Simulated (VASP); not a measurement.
# Match the bands to the compounds

HgS and HgSe in one structure type (F4̄3m), both from a TB-mBJ calculation by VASP. They differ in one element alone, S and Se, which stand in one column of the periodic table. Each panel has its zero at its own valence-band top.

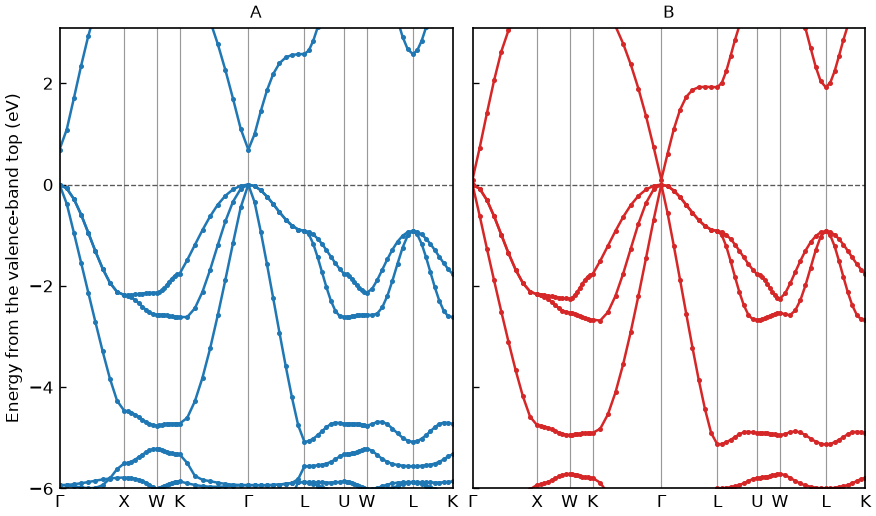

**Which panel shows which compound? The gap falls down the column in these runs.**

A is HgS and B is HgSe.

| compound | a (Å) | gap on the path (eV) | kind | valence top | conduction bottom |
| --- | --- | --- | --- | --- | --- |
| HgS | 5.85 | 0.69 | direct | Γ | Γ |
| HgSe | 6.07 | 0.10 | direct | Γ | Γ |

Both gaps are direct on this path. Spin–orbit coupling is left out, which matters most for the heaviest of them.

Wall times of the underlying runs (VASP, SCF and bands, TB-mBJ, 2 atoms, k-mesh 6×6×6, cutoff 350 eV), all on 4 MPI ranks of AMD EPYC 7R43 (Zen 3), shared host:

| formula | wall time |
| --- | --- |
| HgS | 41 s |
| HgSe | 29 s |
